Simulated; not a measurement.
**NH₃ (triplet): inputs that go wrong at distance H1–H2 along a hydrogen transfer = 1.182 Å**

2 inputs are run for NH₃ (triplet) as typed; the log has to tell whether the result can be used and what must change.

Program: an electronic-structure code, Gaussian basis. Level of theory: the settings change from run to run. These are calculated values, not measurements.

7 further runs of the same task are left out: 7 that didn't finish.

### Step 1. The geometry

The geometry derives from fragments relaxed apart (PBE0/def2-TZVP) and kept rigid, so it is no stationary point. A hydrogen atom is moved between rigid fragments.

4 atoms, charge 0, spin multiplicity 3.

Atoms are counted from 1 here; the program's logs count them from 0.

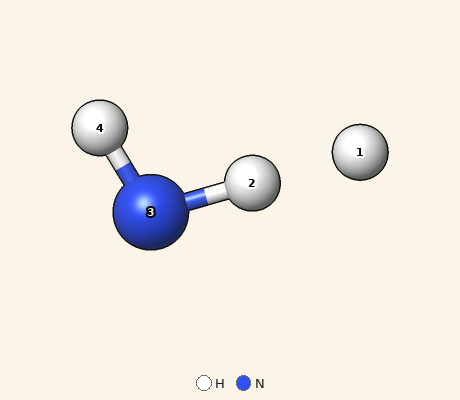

The structure; hydrogen white, nitrogen blue; atoms are numbered from 1 in the order of the file.

### Step 2. Try 1

in.yaml

```yaml
crystal:
  periodic: [false, false, false]
  atoms:
    - {symbol: H, position_ang: [-2.109225, 0.059434, 0.000000]}
    - {symbol: H, position_ang: [-0.927225, 0.059434, 0.000000]}
    - {symbol: N, position_ang: [0.185775, 0.059434, 0.000000]}
    - {symbol: H, position_ang: [0.454857, -0.944792, 0.000000]}
basis:
  gaussian: {orbitals: 6-31G}
magnetization: {spin_polarized: false, initial_magnetization: 2}
hamiltonian: {xc: {name: B3LYP}}
correlation: {method: ccsd_t, frozen_orbitals: {H: 0}}
accuracy: high
scf: {lower_state_search: full}
output: {forces: true}
```

On the command line:

```sh
$ dft run in.yaml --threads 1 --pin off --events-out ev --progress --plain --max-ram 2393MiB
```

What it wrote:

```text
Functional definition: B3LYP
  name "B3LYP"
  cite "Stephens, Devlin, Chabalowski & Frisch, J. Phys. Chem. 98, 11623 (1994) doi:10.1021/j100096a001"
  cite "Becke, Phys. Rev. A 38, 3098 (1988) doi:10.1103/PhysRevA.38.3098"
  cite "Lee, Yang & Parr, Phys. Rev. B 37, 785 (1988) doi:10.1103/PhysRevB.37.785"
  cite "Vosko, Wilk & Nusair, Can. J. Phys. 58, 1200 (1980) doi:10.1139/p80-159"
  parameter a0 = 0.2
  parameter ax = 0.72
  parameter ac = 0.81
  exchange = (1 - a0 - ax)*slater_x + ax*b88_x + a0*exact_x
  correlation = (1 - ac)*vwn_rpa_c + ac*lyp_c
Error: "frozen_orbitals" has no count for N
```

It took 0.06 s on 1 thread of Arm Neoverse V1, shared host.

**Diagnosis.** The run was refused. The frozen-orbital counts are incomplete or too large. To mend it, leave frozen_orbitals out, or give each element a count that its core has.

### Step 3. Try 2

in.yaml

```yaml
crystal:
  periodic: [false, false, false]
  atoms:
    - {symbol: H, position_ang: [-2.109225, 0.059434, 0.000000]}
    - {symbol: H, position_ang: [-0.927225, 0.059434, 0.000000]}
    - {symbol: N, position_ang: [0.185775, 0.059434, 0.000000]}
    - {symbol: H, position_ang: [0.454857, -0.944792, 0.000000]}
basis:
  gaussian: {orbitals: "6-31++G**"}
magnetization: {spin_polarized: false, initial_magnetization: 2}
correlation: {active_space: {ras: {orbitals: [3, 2, 31], electrons: 28, max_holes: 2, max_particles: 2}, fixed_orbitals: true}}
scf: {lower_state_search: light}
output: {forces: true}
```

Launched as before.

What it wrote:

```text
Functional definition: HF
  name "HF"
  cite "Fock, Z. Phys. 61, 126 (1930) doi:10.1007/BF01340294"
  parent pbe
  exchange = exact_x
  correlation = 0
352 factors; integrals over basis functions are off by at most 7.9e-4 eV
mean field evaluation 1: about -1523.7530 eV, gradient 1.5e1 eV
mean field evaluation 2: about -1523.7527 eV, gradient 1.5e1 eV
mean field evaluation 4: about -1524.6992 eV, gradient 3.6e0 eV
mean field evaluation 8: about -1524.8214 eV, gradient 1.2e-1 eV
mean field -1524.82153213 eV, -56.0361577446 hartree, gradient 3.0e-6 eV, S^2 2.000000; 0 other end points of the search recorded, 0 dependent functions left out
reference -1524.82153213 eV, -56.0361577446 hartree; 6, 4 occupied and 31, 33 virtual orbitals, 352 factors
Error: 28 electrons in 36 orbitals form no window around the highest filled level of the reference
```

Run time: 0.12 s. Hardware: 1 thread of Arm Neoverse V1, shared host.

What is wrong: The run stopped with an error. The electron count of the restricted space is wrong. To mend it, count the correlated electrons again.

### Step 4. Summary

```csv
try,level,ended,cause,time
1,CCSD(T)/6-31G,refused,the frozen-orbital counts are incomplete or too large,0.06 s
2,CISD/6-31++G**,stopped by an error,the electron count of the restricted space is wrong,0.12 s
```

1 refused, 1 stopped by an error.
